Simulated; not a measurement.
# Rb_Mg in MgF2 (P4_2/mnm), charge +1, part 2 of 3

How does the lattice of MgF2 (P4_2/mnm) respond to Rb_Mg at charge +1, and which states lie at the filling edge? The model is a cell of 72 host atoms with 1 Mg taken out and 1 Rb put in.

Plane-wave PAW DFT, PBEsol; relaxation and single points of a defect supercell at fixed charge in a uniform background.

So far. Step 2 (Relaxing the atoms, PBEsol): After 80 cycles the residual stands at 2.3, against 0.20 at cycle 41 and a least value of 0.040. The cap of 80 cycles in the input ended the loop.

## (3) Geometry

Level of this step: plane-wave PAW DFT, PBEsol; relaxation of all atoms of a defect supercell at fixed charge in a uniform background; PAW set soft_1.

Each atom starts 0.05 Å or so off its site in a random direction: a symmetric start keeps its symmetry, and would miss off-centre moves and Jahn–Teller distortions. Forces are taken at one point at (¼, ¼, ¼). The cell holds 1 electron fewer than the neutral one, with a uniform background that keeps it neutral on the whole.

Run again with a Fermi–Dirac width of 0.01 eV in place of fixed occupations.

The input, qp1.relax_smeared/input.yaml:

```yaml
crystal:
  lattice:
    - [9.27873723, 0.0, 0.0]
    - [0.0, 9.27873723, 0.0]
    - [0.0, 0.0, 9.19092355]
  atoms:
    - { symbol: Mg, position: [0.25, 0.25, 0.16666667] }
    - { symbol: Mg, position: [0.0, 0.0, 0.0] }
    - { symbol: F, position: [0.34826869, 0.34826869, 0.0] }
    - { symbol: F, position: [0.40173131, 0.09826869, 0.16666667] }
    - { symbol: F, position: [0.15173131, 0.15173131, 0.0] }
    - { symbol: F, position: [0.09826869, 0.40173131, 0.16666667] }
    - { symbol: Mg, position: [0.25, 0.25, 0.5] }
    - { symbol: Mg, position: [0.0, 0.0, 0.33333333] }
    - { symbol: F, position: [0.34826869, 0.34826869, 0.33333333] }
    - { symbol: F, position: [0.40173131, 0.09826869, 0.5] }
    - { symbol: F, position: [0.15173131, 0.15173131, 0.33333333] }
    - { symbol: F, position: [0.09826869, 0.40173131, 0.5] }
    - { symbol: Mg, position: [0.25, 0.25, 0.83333333] }
    - { symbol: Mg, position: [0.0, 0.0, 0.66666667] }
    - { symbol: F, position: [0.34826869, 0.34826869, 0.66666667] }
    - { symbol: F, position: [0.40173131, 0.09826869, 0.83333333] }
    - { symbol: F, position: [0.15173131, 0.15173131, 0.66666667] }
    - { symbol: F, position: [0.09826869, 0.40173131, 0.83333333] }
    - { symbol: Mg, position: [0.25, 0.75, 0.16666667] }
    - { symbol: Mg, position: [0.0, 0.5, 0.0] }
    - { symbol: F, position: [0.34826869, 0.84826869, 0.0] }
    - { symbol: F, position: [0.40173131, 0.59826869, 0.16666667] }
    - { symbol: F, position: [0.15173131, 0.65173131, 0.0] }
    - { symbol: F, position: [0.09826869, 0.90173131, 0.16666667] }
    - { symbol: Mg, position: [0.25, 0.75, 0.5] }
    - { symbol: Mg, position: [0.0, 0.5, 0.33333333] }
    - { symbol: F, position: [0.34826869, 0.84826869, 0.33333333] }
    - { symbol: F, position: [0.40173131, 0.59826869, 0.5] }
    - { symbol: F, position: [0.15173131, 0.65173131, 0.33333333] }
    - { symbol: F, position: [0.09826869, 0.90173131, 0.5] }
    - { symbol: Mg, position: [0.25, 0.75, 0.83333333] }
    - { symbol: Mg, position: [0.0, 0.5, 0.66666667] }
    - { symbol: F, position: [0.34826869, 0.84826869, 0.66666667] }
    - { symbol: F, position: [0.40173131, 0.59826869, 0.83333333] }
    - { symbol: F, position: [0.15173131, 0.65173131, 0.66666667] }
    - { symbol: F, position: [0.09826869, 0.90173131, 0.83333333] }
    - { symbol: Mg, position: [0.75, 0.25, 0.16666667] }
    - { symbol: Mg, position: [0.5, 0.0, 0.0] }
    - { symbol: F, position: [0.84826869, 0.34826869, 0.0] }
    - { symbol: F, position: [0.90173131, 0.09826869, 0.16666667] }
    - { symbol: F, position: [0.65173131, 0.15173131, 0.0] }
    - { symbol: F, position: [0.59826869, 0.40173131, 0.16666667] }
    - { symbol: Mg, position: [0.75, 0.25, 0.5] }
    - { symbol: Mg, position: [0.5, 0.0, 0.33333333] }
    - { symbol: F, position: [0.84826869, 0.34826869, 0.33333333] }
    - { symbol: F, position: [0.90173131, 0.09826869, 0.5] }
    - { symbol: F, position: [0.65173131, 0.15173131, 0.33333333] }
    - { symbol: F, position: [0.59826869, 0.40173131, 0.5] }
    - { symbol: Mg, position: [0.75, 0.25, 0.83333333] }
    - { symbol: Mg, position: [0.5, 0.0, 0.66666667] }
    - { symbol: F, position: [0.84826869, 0.34826869, 0.66666667] }
    - { symbol: F, position: [0.90173131, 0.09826869, 0.83333333] }
    - { symbol: F, position: [0.65173131, 0.15173131, 0.66666667] }
    - { symbol: F, position: [0.59826869, 0.40173131, 0.83333333] }
    - { symbol: Mg, position: [0.75, 0.75, 0.16666667] }
    - { symbol: Mg, position: [0.5, 0.5, 0.0] }
    - { symbol: F, position: [0.84826869, 0.84826869, 0.0] }
    - { symbol: F, position: [0.90173131, 0.59826869, 0.16666667] }
    - { symbol: F, position: [0.65173131, 0.65173131, 0.0] }
    - { symbol: F, position: [0.59826869, 0.90173131, 0.16666667] }
    - { symbol: Mg, position: [0.75, 0.75, 0.5] }
    - { symbol: Mg, position: [0.5, 0.5, 0.33333333] }
    - { symbol: F, position: [0.84826869, 0.84826869, 0.33333333] }
    - { symbol: F, position: [0.90173131, 0.59826869, 0.5] }
    - { symbol: F, position: [0.65173131, 0.65173131, 0.33333333] }
    - { symbol: F, position: [0.59826869, 0.90173131, 0.5] }
    - { symbol: Mg, position: [0.75, 0.75, 0.83333333] }
    - { symbol: Rb, position: [0.5, 0.5, 0.66666667] }
    - { symbol: F, position: [0.84826869, 0.84826869, 0.66666667] }
    - { symbol: F, position: [0.90173131, 0.59826869, 0.83333333] }
    - { symbol: F, position: [0.65173131, 0.65173131, 0.66666667] }
    - { symbol: F, position: [0.59826869, 0.90173131, 0.83333333] }
  host:
    repeats: [2, 2, 3]
    atoms:
      - { symbol: Mg, position: [0.5, 0.5, 0.5] }
      - { symbol: Mg, position: [0.0, 0.0, 0.0] }
      - { symbol: F, position: [0.69653738, 0.69653738, 0.0] }
      - { symbol: F, position: [0.80346262, 0.19653738, 0.5] }
      - { symbol: F, position: [0.30346262, 0.30346262, 0.0] }
      - { symbol: F, position: [0.19653738, 0.80346262, 0.5] }
total_charge: 1
basis:
  ecutwfc: 420
  xc_grid: 2
hamiltonian:
  xc: pbesol
  pseudopotentials: { kind: paw, paw: { folder: soft_1 }, xc_functional: pbe }
kpoints:
  mp_grid: { grid: [1, 1, 1], shift: [0.25, 0.25, 0.25] }
scf:
  occupations: { method: fermi_dirac, width: 0.01 }
  max_iter: 80
output:
  forces: true
  charged_corrections:
    epsilon: [2.03, 2.03, 2.06]
    static_epsilon: [5.73, 5.73, 4.84]
    defect_position: [0.5, 0.5, 0.666667]
relax:
  f_tol: 0.02
  max_steps: 80
  random_displacement: { amplitude: 0.05, seed: 861 }
checkpoint:
  write: "../qp1.relax_smeared.run"
  compress: false
  write_wavefunctions: true
  write_every: 100000
```

The run is started by

```bash
$ dft run input.yaml --threads 4 --pin off --max-ram 15073MiB --backend cpu --events-out ev --progress --plain --runs-dir out
```

Numbers of over 12 decimals in the logs are rounded to 6 here.

Output:

```text
[...]
Crystal: 72 atoms, lattice volume = 791.292 Å³
Basis set: ecut = 420 eV, 15483 PW (Γ), exchange–correlation on 128×128×128 points (8 copies of the dense FFT grid, shifted against one another)
Bands: 359, of which v1, the nominal top of the filled ones, is band 287 counted from 1 (286 counted from 0)
Symmetry: 1 space group operations
k-points: 1
[...]
SCF iter   1: F=—  HF=-85751.839534 eV  |F-HF|=—  |Δ(HF+E_count)|=         —  Δρ=1.19e-1  dr2=8.71e1  ethr=3.10e-3  ⟨swp⟩=6.0  Hψ=1538  notcnv=0  defer=18
[...]
SCF iter  18: F=-85724.797596 eV  HF=-85724.797603 eV  |F-HF|=7.07e-6  |Δ(HF+E_count)|=   6.39e-6  Δρ=4.23e-5  dr2=8.73e-6  ethr=1.74e-9  ⟨swp⟩=3.0  Hψ=1046  notcnv=0
SCF 1 converged in 18 iterations: F = -85724.797596 eV  dr2 = 8.73e-6
[...]
relax step   1: F+E_penalty+E_count = -85724.79759559 eV  Δ(F+E_penalty+E_count) = +0.000e0 eV  max|allowed force component| = 4.599e0 eV/Å  Δτ_max = 0.0000 Å  (18 SCF iters, dr2 threshold 1.00e-5 eV, accepted)
[... the SCF cycles and remarks between the steps are left out from here to the last step ...]
relax step   2: F+E_penalty+E_count = -85728.39576136 eV  Δ(F+E_penalty+E_count) = -3.598e0 eV  max|allowed force component| = 2.002e0 eV/Å  Δτ_max = 0.1990 Å  (16 SCF iters, dr2 threshold 1.00e-4 eV, accepted)
relax step   3: F+E_penalty+E_count = -85729.57542349 eV  Δ(F+E_penalty+E_count) = -1.180e0 eV  max|allowed force component| = 6.744e-1 eV/Å  Δτ_max = 0.2000 Å  (18 SCF iters, dr2 threshold 1.00e-4 eV, accepted)
relax step   4: F+E_penalty+E_count = -85729.87852488 eV  Δ(F+E_penalty+E_count) = -3.031e-1 eV  max|allowed force component| = 1.612e-1 eV/Å  Δτ_max = 0.1633 Å  (21 SCF iters, dr2 threshold 5.16e-5 eV, accepted)
relax step   5: F+E_penalty+E_count = -85729.93603437 eV  Δ(F+E_penalty+E_count) = -5.751e-2 eV  max|allowed force component| = 9.643e-2 eV/Å  Δτ_max = 0.2000 Å  (27 SCF iters, dr2 threshold 1.62e-6 eV, accepted)
relax step   6: F+E_penalty+E_count = -85729.94512272 eV  Δ(F+E_penalty+E_count) = -9.088e-3 eV  max|allowed force component| = 6.121e-2 eV/Å  Δτ_max = 0.1083 Å  (27 SCF iters, dr2 threshold 5.81e-7 eV, accepted)
relax step   7: F+E_penalty+E_count = -85729.94364004 eV  Δ(F+E_penalty+E_count) = +1.483e-3 eV  max|allowed force component| = 9.788e-2 eV/Å  Δτ_max = 0.2000 Å  (21 SCF iters, dr2 threshold 1.34e-6 eV, rejected (line search))
relax step   8: F+E_penalty+E_count = -85729.95240239 eV  Δ(F+E_penalty+E_count) = -7.280e-3 eV  max|allowed force component| = 5.042e-2 eV/Å  Δτ_max = 0.0961 Å  (28 SCF iters, accepted)
relax step   9: F+E_penalty+E_count = -85729.95432926 eV  Δ(F+E_penalty+E_count) = -1.927e-3 eV  max|allowed force component| = 1.042e-2 eV/Å  Δτ_max = 0.0251 Å  (16 SCF iters, dr2 threshold 1.02e-6 eV, accepted)
iter 1 solved again at ethr=1.46e-10 eV; its pass at ethr=3.10e-3 eV (dr2=8.38e-7 eV) is discarded
[...]
SCF iter   7: F=-85729.954330 eV  HF=-85729.954330 eV  |F-HF|=4.72e-8  |Δ(HF+E_count)|=   4.55e-9  Δρ=2.78e-6  dr2=5.52e-8  ethr=1.74e-11  ⟨swp⟩=3.0  Hψ=847  notcnv=0
SCF 10 converged in 7 iterations: F = -85729.954330 eV  dr2 = 5.52e-8
relax step  10: F+E_penalty+E_count = -85729.95432964 eV  Δ(F+E_penalty+E_count) = -3.781e-7 eV  max|allowed force component| = 1.031e-2 eV/Å  Δτ_max = 0.0000 Å  (7 SCF iters, accepted)
NSCF: frozen V_eff on 1 k-points
the band table was solved once a step of the walk had ended and its energy, with any forces and stress, was formed, with the checks that follow a solve (1380 applications of the Hamiltonian). They found nothing against the state; [...]
SCF converged after 7 iterations
Free energy (F): -85729.954330 eV
[...]
Internal energy: -85729.923849 eV  (E = F + TS)
E sigma→0 (E₀):  -85729.939089 eV
Entropy (-TS):   -0.030480 eV (-0.423 meV/atom)
Fermi energy:    2.253093 eV
[...]
--- Forces (eV/Å), atoms counted from 1 ---
  atom   1  Mg    -0.00397518     0.00006525    -0.00189565
  atom   2  Mg     0.00072977    -0.00131479    -0.00078463
  [... 12 atoms left out ...]
  atom  15  F      0.00325713     0.00419149     0.00373878
  [... 12 atoms left out ...]
  atom  28  F      0.00587360    -0.00122058     0.00394054
  [... 5 atoms left out ...]
  atom  34  F     -0.00069144    -0.00412431    -0.00009468
  atom  35  F      0.00179649    -0.00020022     0.00235389
  [... 12 atoms left out ...]
  atom  48  F     -0.00609020     0.00144497    -0.00076462
  [... 5 atoms left out ...]
  atom  54  F     -0.00342063     0.00095590    -0.00087221
  [... 1 atom left out ...]
  atom  56  Mg     0.00077363     0.00201043    -0.00843525
  [... 5 atoms left out ...]
  atom  62  Mg     0.00058195     0.00717485    -0.00196054
  [... 5 atoms left out ...]
  atom  68  Rb     0.00157244     0.00481941     0.01030854
  [... 2 atoms left out ...]
  atom  71  F     -0.00108124    -0.00685327    -0.00536982
  [... 1 atom left out ...]
  max |Σ_I F_I| component: 4.92e-5 eV/Å
--- Charged-cell corrections in eV (Makov–Payne, q = +1.000 e, ε = [5.730, 5.730, 4.840]) ---
  F (periodic)     = -85729.954330  (uncorrected; the corrections below are reported, never added to it)
  E_corr1          = +0.406973  (monopole, q²α_M/2ε̄L, of the cell on which ε is isotropic)
  F Makov-Payne    = -85729.547357  (F + E_corr1; no measured alignment; for a localised charge, not one spread in a band: unchecked)
  no potential alignment in this run, which stands beside a crystal: run the host's input off dft write-host-input, and read the two finished runs by dft place-levels (neither reads a slab, a wire or a sheet, whose cell leaves a vacuum)
--- Band table (eV) ---
[...]
--- Relaxed structure (10 steps of the walk, 9 accepted, 0 SCFs on fresh bases) ---
  F+E_penalty+E_count = -85729.95432964 eV   max|allowed force component| = 1.031e-2 eV/Å
  atoms:
    - { symbol: Mg, position: [0.247856, 0.253005, 0.165561] }
    - { symbol: Mg, position: [0.002345, -0.000551, 0.002096] }
    [... 12 atoms left out ...]
    - { symbol: F, position: [0.312404, 0.345594, 0.664896] }
    [... 12 atoms left out ...]
    - { symbol: F, position: [0.392271, 0.605872, 0.474016] }
    [... 5 atoms left out ...]
    - { symbol: F, position: [0.395195, 0.607752, 0.858097] }
    - { symbol: F, position: [0.150631, 0.652801, 0.666879] }
    [... 12 atoms left out ...]
    - { symbol: F, position: [0.605033, 0.367609, 0.441859] }
    [... 5 atoms left out ...]
    - { symbol: F, position: [0.622319, 0.385443, 0.891327] }
    [... 1 atom left out ...]
    - { symbol: Mg, position: [0.496609, 0.504978, 0.007997] }
    [... 5 atoms left out ...]
    - { symbol: Mg, position: [0.494843, 0.502919, 0.325204] }
    [... 5 atoms left out ...]
    - { symbol: Rb, position: [0.534415, 0.472465, 0.665258] }
    [... 2 atoms left out ...]
    - { symbol: F, position: [0.654910, 0.694806, 0.669574] }
    [... 1 atom left out ...]
```

Elapsed: 4.2 min, on 4 threads of Arm Neoverse V1, shared host; peak memory 1.8 GiB; 16 min of CPU time.

Relaxation path:

```csv
step,energy less that of the first step (eV),largest force component (eV/Å)
1,0.0000,4.5994
2,-3.5982,2.0019
3,-4.7778,0.6744
4,-5.0809,0.1612
5,-5.1384,0.0964
6,-5.1475,0.0612
7,-5.1460,0.0979
8,-5.1548,0.0504
9,-5.1567,0.0104
10,-5.1567,0.0103
```

Relaxation step 7 was tried and not accepted.

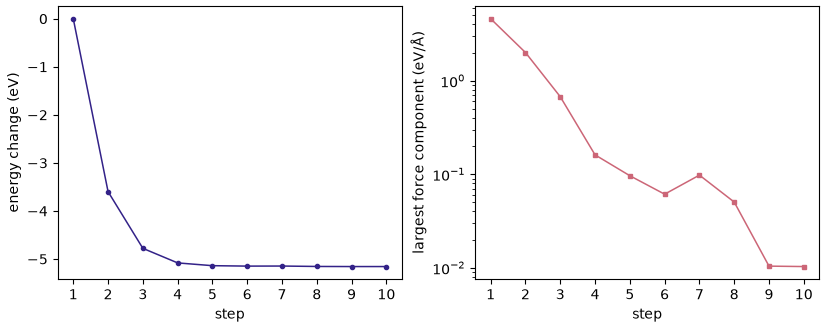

Energy and largest force along the relaxation.

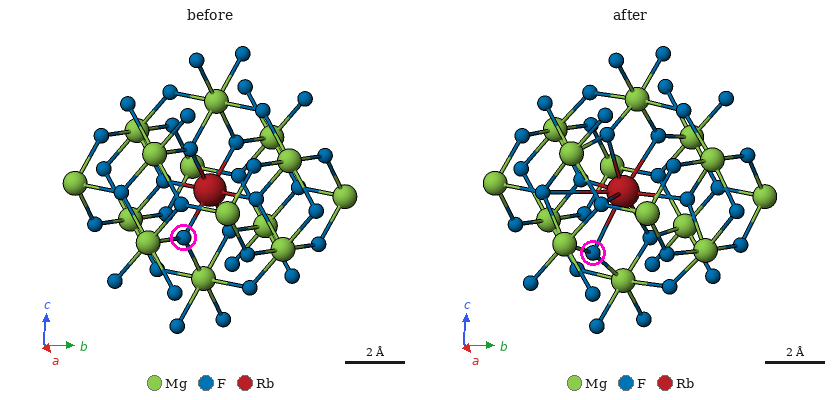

Before and after: the atoms that start within 5 Å of the centre. F48, which moves most, is ringed if it is among them.

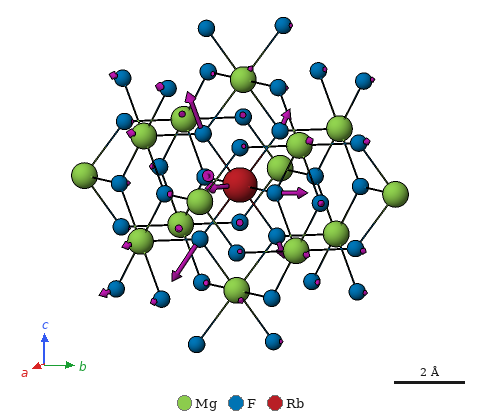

Displacements in the relaxation from the typed sites near the centre, exaggerated, the mean shift taken out; the longest in the cell stands for 0.63 Å.

The atoms that moved most (Å, from the sites as typed, ahead of the random displacement, the mean shift of all atoms taken out):

```csv
atom,dx,dy,dz,length
F48,0.062,-0.323,-0.535,0.628
F54,0.222,-0.158,0.532,0.598
Rb68,0.318,-0.262,-0.014,0.413
F71,0.029,0.393,0.026,0.395
F15,-0.334,-0.031,-0.017,0.336
F28,-0.089,0.064,-0.239,0.263
F34,-0.061,0.081,0.227,0.249
F47,0.101,-0.139,-0.058,0.182
```

The largest force component ends at 0.0103 eV/Å, within the tolerance of 0.02 eV/Å. The energy fell by 5.16 eV, counted from the randomly displaced start.

Neighbours of Rb68 at the end:

```csv
atom,distance (Å)
F71,2.347
F48,2.365
F15,2.373
F54,2.374
F28,2.522
F34,2.527
F51,3.044
F53,3.100
Mg62,3.160
```

(Continued in part 3 of 3.)

[Logs are printed without paths, hosts, clocks, repeated set-up lines and the standing remarks that a program may print on its own settings, such as how far it seeks lower states.]

[Hosts, paths, dates, database ids (printed as entryN), source tags and the programs' standing remarks are cut or masked in the printed files.]

[A defect's name tells the site on which it was built; relaxed atoms can leave that site.]

[For some hosts the program warned that the k-mesh of the response run may be too coarse for force constants and the static dielectric constant; such warnings are not shown here.]
